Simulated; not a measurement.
**Single-point calculation of NaW4Si8**

- system: NaW4Si8 (slab, 13 atoms in the cell)
- method: DFT, PBEsol, plane waves, PAW, Ueff = 3 eV on W d, no spin polarisation

The structure derives from an entry of the Crystallography Open Database. Figures and captions count atoms from 1; the log counts them from 0 in places.

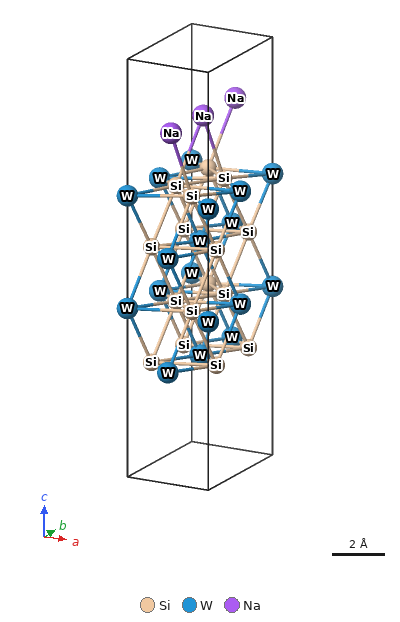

Figure 1. The input geometry (ball-and-stick view of the 1 × 2 repeat of the cell, with the vacuum cut short, seen slightly off an axis).

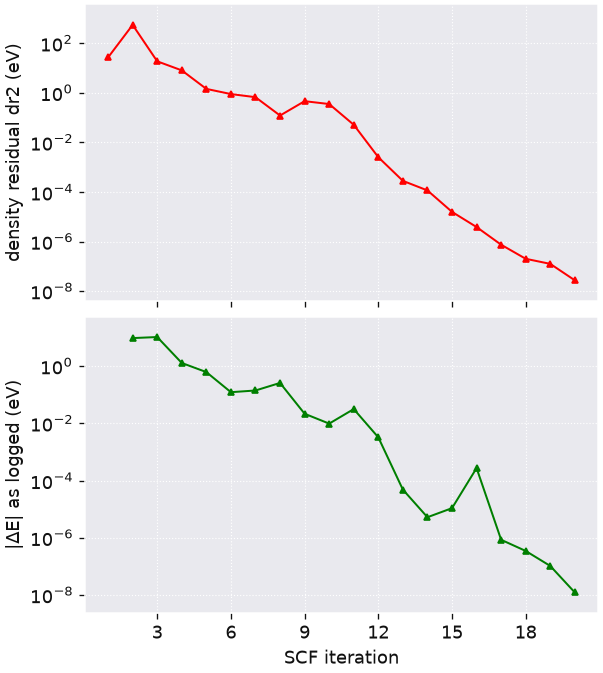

Figure 2. Convergence of the self-consistent field: density residual dr2 and size of the energy change against the SCF iteration. The residual falls unevenly and jumps up by a factor of two or more 2 times on the way down.

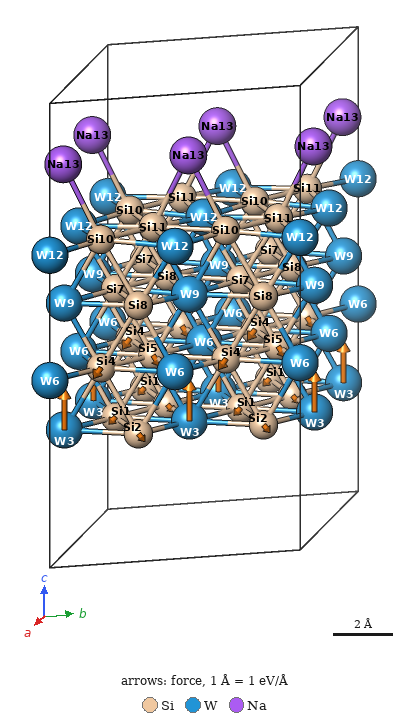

Figure 3. Forces on the atoms as orange arrows (ball-and-stick view of the 2 × 2 repeat of the cell, with the vacuum cut short, seen slightly off an axis; atoms are numbered from 1 in the order of the input); the smallest are left out. The largest act on W3 (1.54 eV/Å); Si4, Si5 (0.51 eV/Å). The geometry is not a stationary point of this energy.

The input that produced these results follows, with the program's output.

The input:
```yaml
crystal:
  lattice:
    - [4.5290183143, 0.0, 0.0]
    - [-2.2645091571, 3.9078662643, 0.0]
    - [0.0, 0.0, 25.7935274714]
  atoms:
    - { symbol: Si, position: [0.1655010549, 0.3310021098, 0.3295400371] }
    - { symbol: Si, position: [0.8344989451, 0.6689978902, 0.3295400371] }
    - { symbol: W, position: [0.5, 0.0, 0.3295400371] }
    - { symbol: Si, position: [0.6655010549, 0.3310021098, 0.417333735] }
    - { symbol: Si, position: [0.3344989451, 0.6689978902, 0.417333735] }
    - { symbol: W, position: [0.0, 0.0, 0.417333735] }
    - { symbol: Si, position: [0.1655206834, 0.3312148146, 0.5059045943] }
    - { symbol: Si, position: [0.8343058688, 0.6687851854, 0.5059045943] }
    - { symbol: W, position: [0.500025362, 0.0, 0.5034955578] }
    - { symbol: Si, position: [0.6633796107, 0.3279155285, 0.5934954456] }
    - { symbol: Si, position: [0.3354640821, 0.6720844715, 0.5934954456] }
    - { symbol: W, position: [0.0001202617, 0.0, 0.5893318849] }
    - { symbol: Na, position: [0.5393635536, 0.0, 0.6955726463] }
basis:
  ecutwfc: 420
kpoints:
  mp_grid: { grid: [7, 7, 1] }
hamiltonian:
  xc: pbesol
  hubbard: { sites: [{ species: W, l: d, u_eff: 3.0 }], double_counting: fll }
scf:
  occupations: { method: gaussian, width: 0.1 }
  lower_state_search: standard
output:
  forces: true
  eigenvalues: true
efield:
  axis: 3
  dipole_correction: true
  ramp_width: 0.04
```

Launch command:
```bash
dft run input.yaml --threads 1 --pin off --max-ram 2560MiB --backend cpu --events-out ev --progress --plain --runs-dir out
```

The program's output:
```
Si: projections on atomic orbitals take those of the free atom [Ne] 3s2 3p2, of charge +0.00 (hamiltonian.pseudopotentials.projection_atoms); the dataset's partial waves leave at most 6.1e-8 of an orbital's norm unspanned inside its sphere
W: projections on atomic orbitals take those of the free atom [Kr 4d10 4f14] 5s2 5p6 5d4 6s2, of charge +0.00 (hamiltonian.pseudopotentials.projection_atoms); the dataset's partial waves leave at most 6.5e-5 of an orbital's norm unspanned inside its sphere
Na: projections on atomic orbitals take those of the free atom [He] 2s2 2p6 3s1, of charge +0.00 (hamiltonian.pseudopotentials.projection_atoms); the dataset's partial waves leave at most 1.8e-8 of an orbital's norm unspanned inside its sphere
Engine: dft, x86_64-unknown-linux-gnu
Pseudopotentials: kind: paw
Pseudopotential: Si, paw, valence charge 4, recommended cutoff 420 eV (normal), Si.paw
Pseudopotential: W, paw, valence charge 14, recommended cutoff 420 eV (normal), W.paw
Pseudopotential: Na, paw, valence charge 9, recommended cutoff 420 eV (normal), Na.paw
Functional definition: PBEsol
  exchange = pbesol_x
  correlation = pbesol_c
Crystal: 13 atoms, lattice volume = 456.514 Å³
Basis set: ecut = 420 eV, 8917 PW (Γ), exchange–correlation on 64×64×360 points (8 copies of the dense FFT grid, shifted against one another)
Bands: 62, of which v1, the nominal top of the filled ones, is band 49 counted from 1 (48 counted from 0)
Symmetry: 2 space group operations
Space group: Cm (ITA 8), of the structure as read, at distance tolerance 7.7e-5 Å
k-points: 16 of 49 (time reversal used)
Non-local potential: Si, projectors of the file, l = 0: 2, l = 1: 2, l = 2: 2
Non-local potential: W, projectors of the file, l = 0: 3, l = 1: 2, l = 2: 2, l = 3: 1
Non-local potential: Na, projectors of the file, l = 0: 3, l = 1: 2, l = 2: 1
PAW form: soft (Blöchl's): semilocal exchange-correlation on the pseudo side does not see the compensation charge
PAW frozen core: Si, regenerated for the run's functional, and the local potential with it (the file was generated under x = pbe(κ = 0.804, μ = 0.2195149727645171), c = pbe(β = 0.06672455060314922))
PAW frozen core: W, regenerated for the run's functional, and the local potential with it (the file was generated under x = pbe(κ = 0.804, μ = 0.2195149727645171), c = pbe(β = 0.06672455060314922))
PAW frozen core: Na, regenerated for the run's functional, and the local potential with it (the file was generated under x = pbe(κ = 0.804, μ = 0.2195149727645171), c = pbe(β = 0.06672455060314922))
PAW one-centre angular grid: Si, 110 points (default); XC on 64 Gauss nodes
PAW one-centre angular grid: W, 590 points (default); XC on 64 Gauss nodes
PAW one-centre angular grid: Na, 110 points (default); XC on 64 Gauss nodes
Initial density: superposition of atomic densities (neutral atoms: chi_scale 0, normalization atom)
Initial wavefunctions: pseudopotential atomic-orbital guess
Functional: x = pbesol(κ = 0.804, μ = 0.12345679012345678), c = pbesol(β = 0.046)
SCF iter   1: F=—  HF=-47462.808997 eV  |F-HF|=—  |Δ(HF+E_count)|=         —  Δρ=3.06e-2  dr2=2.70e1  ethr=3.10e-3  p=-0.000 e·Å  D=-2.36e-6 V/Å  ΔV_dip=0.00 eV  dr2_dipole=4.93e-1  V_vac-E_F(+/−)=7.11/7.11 eV  ⟨swp⟩=11.8  Hψ=5966  notcnv=0
efield: sawtooth ramp at fractional position 0.9926 (placed from the atoms, in the widest stretch of the axis that holds none; the zero of the levels goes with the place), width 0.0400; the density the first Hamiltonian is built on has a dipole p = -0.000 e·Å; the dipole correction subtracts the counter field D = -2.36e-6 V/Å, which shifts the + side's vacuum level by +0.00 eV against the − side's; the planar-averaged density in the ramp window peaks in size at 2.7e-6 e/Å³
preconditioner: auto → LDOS  [metal: Δε(μ)=0.120 eV  Ē_g=7.416 eV  σ=0.100 eV  W_gap=0.46  n_scr=82 (ndim 8)  ℏωp=13.1 eV  f_vac=0.496  D(μ)=3.52/eV (n_scr^D=8)  β→1.0]
SCF iter   2: F=—  HF=-47472.365847 eV  |F-HF|=—  |Δ(HF+E_count)|=    9.56e0  Δρ=3.64e-2  dr2=5.55e2  ethr=3.10e-3  p=0.744 e·Å  D=2.95e-1 V/Å  ΔV_dip=-7.60 eV  dr2_dipole=5.43e2  V_vac-E_F(+/−)=-3.58/4.02 eV  ⟨swp⟩=16.6  Hψ=8833  notcnv=0  defer=117  recentre
SCF iter   3: F=—  HF=-47461.941494 eV  |F-HF|=—  |Δ(HF+E_count)|=    1.04e1  Δρ=2.38e-2  dr2=1.88e1  ethr=3.10e-3  p=0.035 e·Å  D=1.37e-2 V/Å  ΔV_dip=-0.35 eV  dr2_dipole=6.42e-1  V_vac-E_F(+/−)=6.46/6.79 eV  ⟨swp⟩=11.1  Hψ=5234  notcnv=0  defer=85
SCF iter   4: F=—  HF=-47460.652658 eV  |F-HF|=—  |Δ(HF+E_count)|=    1.29e0  Δρ=1.41e-2  dr2=8.10e0  ethr=3.10e-3  p=-0.205 e·Å  D=-8.13e-2 V/Å  ΔV_dip=2.10 eV  dr2_dipole=1.54e0  V_vac-E_F(+/−)=7.53/5.46 eV  ⟨swp⟩=6.1  Hψ=2067  notcnv=0  defer=95
SCF iter   5: F=—  HF=-47460.033021 eV  |F-HF|=—  |Δ(HF+E_count)|=   6.20e-1  Δρ=3.87e-3  dr2=1.45e0  ethr=3.10e-3  p=-0.504 e·Å  D=-2.00e-1 V/Å  ΔV_dip=5.16 eV  dr2_dipole=1.18e0  V_vac-E_F(+/−)=9.32/4.23 eV  ⟨swp⟩=5.5  Hψ=1813  notcnv=0  defer=99
SCF iter   6: F=—  HF=-47459.910366 eV  |F-HF|=—  |Δ(HF+E_count)|=   1.23e-1  Δρ=2.66e-3  dr2=8.97e-1  ethr=1.50e-3  p=-0.444 e·Å  D=-1.76e-1 V/Å  ΔV_dip=4.54 eV  dr2_dipole=1.03e0  V_vac-E_F(+/−)=8.66/4.18 eV  ⟨swp⟩=3.4  Hψ=1202  notcnv=0  defer=96
SCF iter   7: F=—  HF=-47459.769163 eV  |F-HF|=—  |Δ(HF+E_count)|=   1.41e-1  Δρ=2.30e-3  dr2=6.71e-1  ethr=9.24e-4  p=-0.326 e·Å  D=-1.29e-1 V/Å  ΔV_dip=3.33 eV  dr2_dipole=7.30e-1  V_vac-E_F(+/−)=7.54/4.26 eV  ⟨swp⟩=3.3  Hψ=1034  notcnv=0  defer=98
SCF iter   8: F=—  HF=-47459.510510 eV  |F-HF|=—  |Δ(HF+E_count)|=   2.59e-1  Δρ=1.45e-3  dr2=1.22e-1  ethr=6.92e-4  p=0.002 e·Å  D=8.73e-4 V/Å  ΔV_dip=-0.02 eV  dr2_dipole=2.27e-3  V_vac-E_F(+/−)=4.21/4.26 eV  ⟨swp⟩=6.5  Hψ=1641  notcnv=0  defer=104
SCF iter   9: F=—  HF=-47459.532178 eV  |F-HF|=—  |Δ(HF+E_count)|=   2.17e-2  Δρ=2.07e-3  dr2=4.63e-1  ethr=1.25e-4  p=0.251 e·Å  D=9.94e-2 V/Å  ΔV_dip=-2.56 eV  dr2_dipole=2.48e-1  V_vac-E_F(+/−)=1.66/4.22 eV  ⟨swp⟩=5.1  Hψ=1502  notcnv=0  defer=102  recentre
SCF iter  10: F=—  HF=-47459.522373 eV  |F-HF|=—  |Δ(HF+E_count)|=   9.81e-3  Δρ=1.41e-3  dr2=3.55e-1  ethr=1.25e-4  p=0.057 e·Å  D=2.27e-2 V/Å  ΔV_dip=-0.59 eV  dr2_dipole=2.63e-1  V_vac-E_F(+/−)=3.60/4.18 eV  ⟨swp⟩=5.1  Hψ=1706  notcnv=0  defer=106
SCF iter  11: F=—  HF=-47459.490769 eV  |F-HF|=—  |Δ(HF+E_count)|=   3.16e-2  Δρ=6.85e-4  dr2=5.17e-2  ethr=1.25e-4  p=0.125 e·Å  D=4.94e-2 V/Å  ΔV_dip=-1.27 eV  dr2_dipole=3.86e-2  V_vac-E_F(+/−)=2.91/4.19 eV  ⟨swp⟩=3.4  Hψ=1088  notcnv=0  defer=101
SCF iter  12: F=—  HF=-47459.487518 eV  |F-HF|=—  |Δ(HF+E_count)|=   3.25e-3  Δρ=3.11e-4  dr2=2.54e-3  ethr=5.33e-5  p=0.168 e·Å  D=6.67e-2 V/Å  ΔV_dip=-1.72 eV  dr2_dipole=1.46e-3  V_vac-E_F(+/−)=2.47/4.19 eV  ⟨swp⟩=2.3  Hψ=1015  notcnv=0  defer=101
SCF iter  13: F=—  HF=-47459.487470 eV  |F-HF|=—  |Δ(HF+E_count)|=   4.84e-5  Δρ=1.76e-4  dr2=2.82e-4  ethr=2.62e-6  p=0.166 e·Å  D=6.58e-2 V/Å  ΔV_dip=-1.70 eV  dr2_dipole=4.79e-5  V_vac-E_F(+/−)=2.49/4.19 eV  ⟨swp⟩=2.8  Hψ=1200  notcnv=0  defer=97
SCF iter  14: F=—  HF=-47459.487475 eV  |F-HF|=—  |Δ(HF+E_count)|=   5.25e-6  Δρ=1.08e-4  dr2=1.16e-4  ethr=2.91e-7  p=0.167 e·Å  D=6.61e-2 V/Å  ΔV_dip=-1.71 eV  dr2_dipole=1.37e-5  V_vac-E_F(+/−)=2.49/4.19 eV  ⟨swp⟩=2.2  Hψ=1438  notcnv=0  defer=97
SCF iter  15: F=—  HF=-47459.487464 eV  |F-HF|=—  |Δ(HF+E_count)|=   1.09e-5  Δρ=4.94e-5  dr2=1.58e-5  ethr=1.20e-7  p=0.167 e·Å  D=6.61e-2 V/Å  ΔV_dip=-1.70 eV  dr2_dipole=2.88e-6  V_vac-E_F(+/−)=2.48/4.19 eV  ⟨swp⟩=2.1  Hψ=1440  notcnv=0  defer=97
SCF iter  16: F=—  HF=-47459.487738 eV  |F-HF|=—  |Δ(HF+E_count)|=   2.74e-4  Δρ=2.29e-5  dr2=3.86e-6  ethr=1.62e-8  p=0.166 e·Å  D=6.58e-2 V/Å  ΔV_dip=-1.70 eV  dr2_dipole=1.18e-7  V_vac-E_F(+/−)=2.49/4.19 eV  ⟨swp⟩=2.8  Hψ=1650  notcnv=0  defer=96
SCF iter  17: F=—  HF=-47459.487738 eV  |F-HF|=—  |Δ(HF+E_count)|=   8.54e-7  Δρ=1.07e-5  dr2=7.47e-7  ethr=3.98e-9  p=0.166 e·Å  D=6.58e-2 V/Å  ΔV_dip=-1.70 eV  dr2_dipole=9.49e-9  V_vac-E_F(+/−)=2.49/4.19 eV  ⟨swp⟩=2.2  Hψ=1495  notcnv=0  defer=96
SCF iter  18: F=—  HF=-47459.487739 eV  |F-HF|=—  |Δ(HF+E_count)|=   3.48e-7  Δρ=4.52e-6  dr2=2.02e-7  ethr=7.70e-10  p=0.166 e·Å  D=6.58e-2 V/Å  ΔV_dip=-1.70 eV  dr2_dipole=6.42e-9  V_vac-E_F(+/−)=2.49/4.19 eV  ⟨swp⟩=2.8  Hψ=1515  notcnv=0  defer=96
SCF iter  19: F=—  HF=-47459.487739 eV  |F-HF|=—  |Δ(HF+E_count)|=   1.04e-7  Δρ=2.25e-6  dr2=1.26e-7  ethr=1.03e-10  p=0.166 e·Å  D=6.58e-2 V/Å  ΔV_dip=-1.70 eV  dr2_dipole=1.51e-8  V_vac-E_F(+/−)=2.49/4.19 eV  ⟨swp⟩=27.1  Hψ=7237  notcnv=0
SCF iter  20: F=-47459.487739 eV  HF=-47459.487739 eV  |F-HF|=2.14e-8  |Δ(HF+E_count)|=   1.23e-8  Δρ=1.29e-6  dr2=2.73e-8  ethr=1.03e-10  p=0.166 e·Å  D=6.58e-2 V/Å  ΔV_dip=-1.70 eV  dr2_dipole=2.91e-9  V_vac-E_F(+/−)=2.49/4.19 eV  ⟨swp⟩=7.1  Hψ=3338  notcnv=0
SCF 1 converged in 20 iterations: F = -47459.487739 eV  dr2 = 2.73e-8
  greatest PAW one-centre occupation: 1.000 electrons in one spin orbital (limit 2), on the W atom at site 5 (counted from 0), in its partial waves of l = 0
SCF converged after 20 iterations
Free energy (F): -47459.487739 eV
Harris-Foulkes:  -47459.487739 eV  (|F-HF|=2.14e-8)
Internal energy: -47459.458240 eV  (E = F + TS)
E sigma→0 (E₀):  -47459.472989 eV
Entropy (-TS):   -0.029499 eV (-2.269 meV/atom)
Fermi energy:    4.008719 eV
Dipole field:    D = 0.065826 V/Å  (p = 0.166069 e·Å, saw-weighted, corrected)
Work function:   Φ+ = 2.4915 eV   Φ− = 4.1894 eV
Levels:          The Fermi level and band energies are counted from a zero that moves with the ramp; work functions are not
--- Per-component energies (eV) ---
  E_band       = -1602.912110
  E_kinetic    = 2276.677493
  E_local      = -79752.841293  (includes V_loc(G=0)·N_el)
  E_nonlocal   = 331.819047
  E_hartree    = 38752.219687
  E_xc         = -1548.041856
  E_vxc        = -1393.934903  (∫ρ·V_xc dr)
  E_hubbard    = 14.576419  (on-site DFT+U / exact-exchange correction)
  E_vhub       = -3.667206  (the Hubbard potential's part of the band-sum identity)
  E_paw        = -37990.703310  (= ΣΔE_a)
  E_vpaw       = -570.400781  (= ΣTr[D̂ρ^β])
  E_aug_tail   = -0.000273  (compensation charges beyond the density's cutoff)
  E_efield     = 0.005466  (sawtooth field / dipole correction)
  E_vefield    = 4.988773  (∫n·V_field dr)
  E_ewald      = 30455.636032
  E_core_change = 1.194348  (= ΣΔE_core)
  E_smearing   = -0.029499  (= −TS)
  E_closure    = -0.000000  (closes the sum)
  Σ components = -47459.487739   (vs F -47459.487739, Δ=0.00e0)
--- Forces (eV/Å), atoms counted from 1 ---
  atom   1  Si    -0.00015528    -0.24779414    -0.28690646
  atom   2  Si    -0.00015528     0.24779414    -0.28690646
  atom   3  W      0.00049079    -0.00000000     1.53567747
  atom   4  Si    -0.00018393    -0.28920513    -0.42134059
  atom   5  Si    -0.00018393     0.28920513    -0.42134059
  atom   6  W     -0.00011655     0.00000000    -0.15128525
  atom   7  Si    -0.00066860    -0.12649192    -0.01313175
  atom   8  Si    -0.00066860     0.12649192    -0.01313175
  atom   9  W      0.00328722    -0.00000000     0.05823434
  atom  10  Si     0.00137262     0.00227390    -0.15797212
  atom  11  Si     0.00137262    -0.00227390    -0.15797212
  atom  12  W     -0.00485144     0.00000000     0.29641650
  atom  13  Na     0.00045826    -0.00000000     0.01959542
  max |Σ_I F_I| component: 6.34e-5 eV/Å
--- Band table (eV; the first three rows and the last of 16) ---
  k-point 0: bands = ["-69.2308", "-69.1764", "-69.1056", "-68.8913", "-48.8096", "-33.7460", "-33.6340", "-33.5913", "-33.5419", "-33.4844", "-33.4796", "-33.4622", "-33.3987", "-33.3759", "-33.2902", "-33.2519", "-33.1419", "-20.9028", "-20.8978", "-20.8676", "-9.2281", "-8.1146", "-6.5556", "-5.3691", "-2.3927", "-2.0706", "-1.6376", "-1.5002", "-1.4983", "-1.0463", "-0.9770", "-0.8566", "-0.2308", "-0.2164", "-0.1392", "0.5586", "1.0108", "1.2388", "1.4353", "1.6949", "1.8217", "1.8801", "2.0975", "2.4192", "2.7754", "3.8548", "4.1379", "4.4285", "4.4834", "4.6189", "4.6916", "4.7028", "4.7777", "6.2356", "7.0852", "7.3837", "7.5313", "7.6064", "7.8500", "7.9198", "7.9835", "8.1676"]
  k-point 1: bands = ["-69.2308", "-69.1764", "-69.1055", "-68.8913", "-48.8096", "-33.7457", "-33.6344", "-33.5911", "-33.5423", "-33.4844", "-33.4799", "-33.4645", "-33.4002", "-33.3773", "-33.2902", "-33.2522", "-33.1435", "-20.9034", "-20.8977", "-20.8678", "-9.0000", "-7.9041", "-6.3625", "-5.2295", "-2.9570", "-2.6373", "-2.3703", "-2.2397", "-1.9641", "-1.3729", "-0.6367", "-0.1206", "0.1160", "0.4305", "0.8028", "1.1291", "1.2518", "1.4367", "1.5106", "1.5969", "1.6409", "1.8631", "2.0029", "2.2652", "3.0202", "3.7230", "3.8869", "4.0060", "4.1283", "4.1732", "4.3614", "4.4862", "4.8301", "6.2696", "6.4287", "6.9946", "7.2300", "7.4275", "7.4330", "7.6328", "7.6888", "7.9766"]
  k-point 2: bands = ["-69.2307", "-69.1764", "-69.1055", "-68.8913", "-48.8096", "-33.7452", "-33.6355", "-33.5906", "-33.5431", "-33.4843", "-33.4806", "-33.4697", "-33.4036", "-33.3803", "-33.2901", "-33.2530", "-33.1471", "-20.9046", "-20.8975", "-20.8681", "-8.3431", "-7.3046", "-5.8207", "-4.9474", "-4.3781", "-3.7360", "-3.3439", "-2.7544", "-1.8318", "-1.0536", "-1.0081", "0.0709", "0.4252", "0.5099", "0.8279", "1.3892", "1.5506", "1.7832", "1.8377", "1.8917", "2.0099", "2.0666", "2.0799", "2.3464", "2.9923", "3.1774", "3.4973", "3.6107", "3.8156", "4.2508", "4.8130", "4.8866", "5.1934", "5.3524", "5.9350", "6.3630", "6.4475", "6.6790", "7.1749", "7.2009", "7.6233", "7.9914"]
  k-point 15: bands = ["-69.2303", "-69.1761", "-69.1055", "-68.8913", "-48.8096", "-33.7559", "-33.6510", "-33.6065", "-33.5499", "-33.4782", "-33.4678", "-33.4618", "-33.4032", "-33.3800", "-33.2813", "-33.2513", "-33.1454", "-20.9038", "-20.8974", "-20.8698", "-7.7622", "-6.6840", "-5.5466", "-5.1710", "-4.7325", "-4.3449", "-3.4254", "-2.0951", "-2.0028", "-1.9363", "-0.7138", "-0.6538", "0.0173", "0.2416", "0.6594", "0.8600", "1.3316", "1.3825", "1.7511", "1.8622", "1.9005", "1.9848", "2.2003", "2.2790", "2.9297", "3.1866", "3.5031", "3.5408", "3.8152", "4.6200", "5.2469", "5.5786", "5.9073", "6.1832", "6.7139", "6.9474", "7.1394", "7.2606", "7.4122", "7.5951", "7.8798", "7.9318"]
Occupation matrices written to [file]
```

Key numbers:

| quantity | value |
| --- | --- |
| outcome | converged |
| electrons treated | 97 |
| free energy | −47459.4877 eV |
| Fermi energy | 4.009 eV |
| gap on the k-point mesh | none (metallic) |
| largest force (length of the vector) | 1.536 eV/Å |
| hardware | 1 thread of Intel Xeon (Sapphire Rapids), 64 GiB of memory available, shared host |
| wall time | 74 s |
| peak memory | 1 GiB |

Notes:

Settings chosen away from the usual ones: scf.lower_state_search set to standard; hamiltonian.hubbard set to {"sites": [{"species": "W", "l": "d", "u_eff": 3.0}], "double_counting": "fll"}. Spin–orbit coupling is left out, which matters for W.
